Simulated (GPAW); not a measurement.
# The Pd L₃ absorption edge of LiPd: what the core hole does

LiPd, hexagonal, space group P6̄m2 (No. 187); a = 2.767 Å and c = 4.131 Å. The absorbing Pd atom has six Li at 2.61 Å and six Pd at 2.77 Å as nearest neighbours. GPAW gave the spectrum, with LDA and dipole transitions into the empty bands. Each line is drawn as a Gaussian of 2.25 eV full width that widens to 3.5 eV at 25 eV.

Both curves are for the same site and scaled to the same mean over the first 20 eV, so a change of the whole doesn't show. Each counts energy from its own Fermi level.

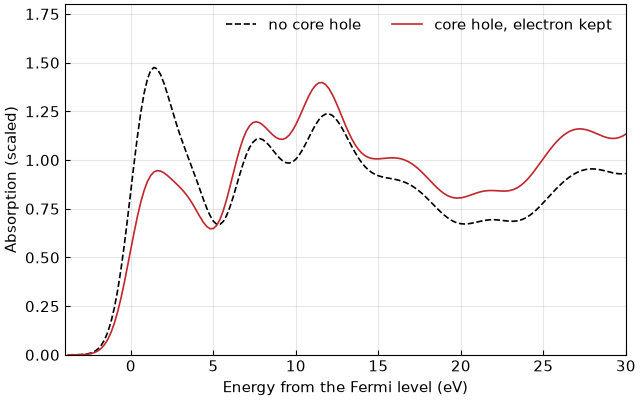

With the hole, the first 6 eV of the scaled curve hold 25 % less weight than without it. Point by point the curves differ by up to 36 % of the greatest height. In a metal the hole can pull levels below the Fermi level, where they fill and no longer absorb. The L₂ edge, which follows at higher energy, isn't included. The cell is small for a core hole: its images are 6.3 Å away.

Unless a measurement is named, the values are calculated.

What the underlying runs cost (GPAW, LDA, LiPd, cutoff 500 eV), all on 4 MPI ranks of Arm Neoverse V2, shared host:

| run | atoms | k-mesh | spectrum's k-mesh | empty bands | core hole | wall time |
| --- | --- | --- | --- | --- | --- | --- |
| SCF | 2 | 10×10×6 | – | – | – | 6.3 s |
| core-level spectrum | 2 | 14×14×8 | 13×13×8 | 25 | – | 28 s |
| core-level spectrum | 16 | 5×5×5 | 6×6×6 | 173 | XCH | 15 min |
